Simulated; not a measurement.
# CuF₂: spin-wave dispersion

CuF₂, monoclinic, space group P2₁/c (No. 14); a = 3.320 Å, b = 4.540 Å, c = 5.343 Å and β = 121.4°. Magnons computed with PBE with a Hubbard term (U − J = 6.0 eV on Cu, a chosen value on which the result depends), from exchange couplings between the atomic moments.

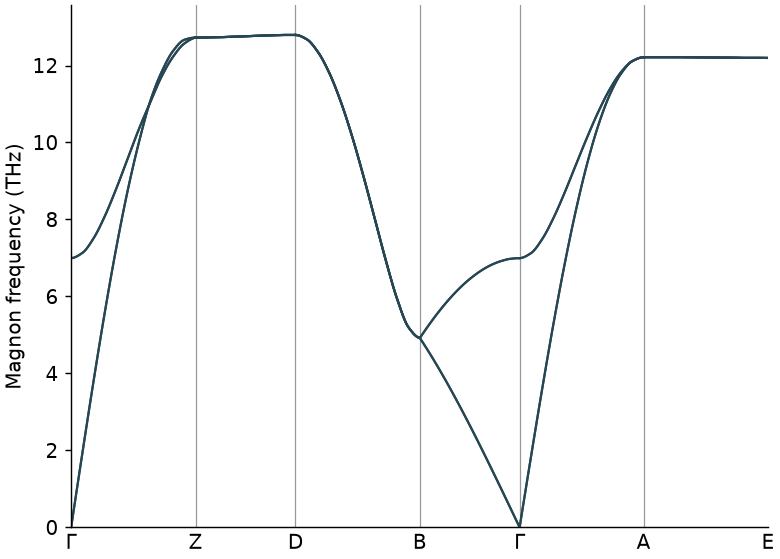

The order computed is antiferromagnetic, with moments of 0.78 μB on Cu. Of the magnetic orders that were compared for this material it has the lowest energy; the real crystal may still order differently. Four branches, one for each magnetic atom of the cell and coinciding in pairs, reach up to 12.79 THz, at D. From Γ towards Z the energy starts out roughly in proportion to the wavevector, as it should in an antiferromagnet. The path runs in the Brillouin zone of the magnetic cell, which is smaller than that of the crystal. Spin–orbit coupling, which would open a small gap at Γ, is left out.

Cost of the run (SCF, exchange couplings and bands, from a saved state, PBE+U, spin-polarised, CuF2, 12 atoms, k-mesh 4×6×6, cutoff 420 eV): 12 min of wall time on 4 threads of Intel Xeon Platinum 8488C (Sapphire Rapids), shared host. The earlier runs whose files it reads are not counted.
